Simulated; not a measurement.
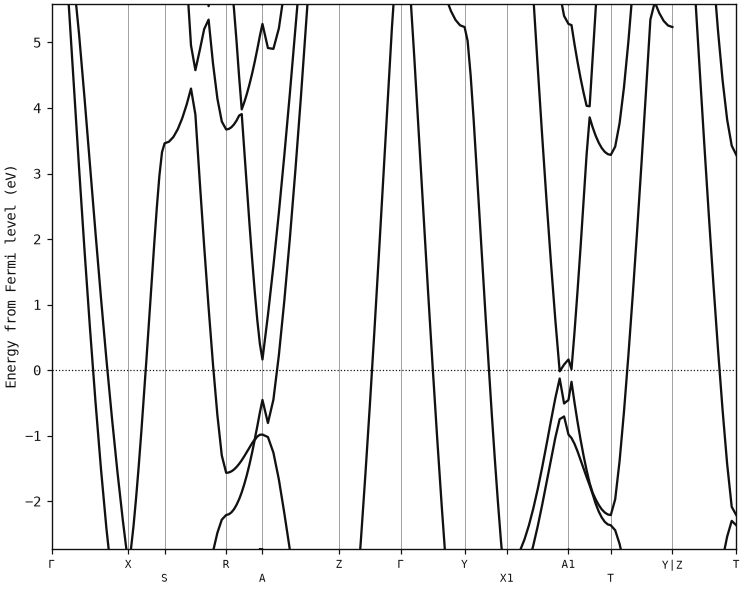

Band structure. Energies are counted from the Fermi level.

Calculation on Ge, space group Cmmm (No. 65), 1 atom in the primitive cell; a = 2.95 Å, b = 2.95 Å, c = 2.70 Å, α = 90.00°, β = 90.00°, γ = 123.51°.

Method: PBEsol, JTH PAW, no spin polarisation, no spin-orbit coupling, 11×11×10 k mesh, 1080 eV cutoff, Fermi-Dirac smearing of 0.05 eV.

Does this material conduct, going by its bands?

Answer. A metal: bands cross the Fermi level along this path.

The PAW data sets were made with another functional. The cell is at −4 GPa in this functional. This isn't the form of Ge at room conditions, which is diamond. Bands are joined in order of energy, so crossings between the computed points show as kinks or gaps. In reduced coordinates of the cell that was run, X is (0.322, 0.322, 0), S is (0, 0.5, 0), R is (0, 0.5, 0.5), A is (0.322, 0.322, 0.5), Z is (0, 0, 0.5), Y is (−0.5, 0.5, 0), X1 is (−0.322, 0.678, 0), A1 is (−0.322, 0.678, 0.5) and T is (−0.5, 0.5, 0.5).

Run time: the PBEsol band structure behind this took 7.3 s of wall time on 2 threads of AMD EPYC 7R13 (Zen 3), with a peak memory of 0.5 GiB. Command: `dft run input.yaml --threads 2 --pin off --max-ram 5632MiB --backend cpu --events-out ev --progress --plain --runs-dir out`. The host was shared, and the program was a development build.
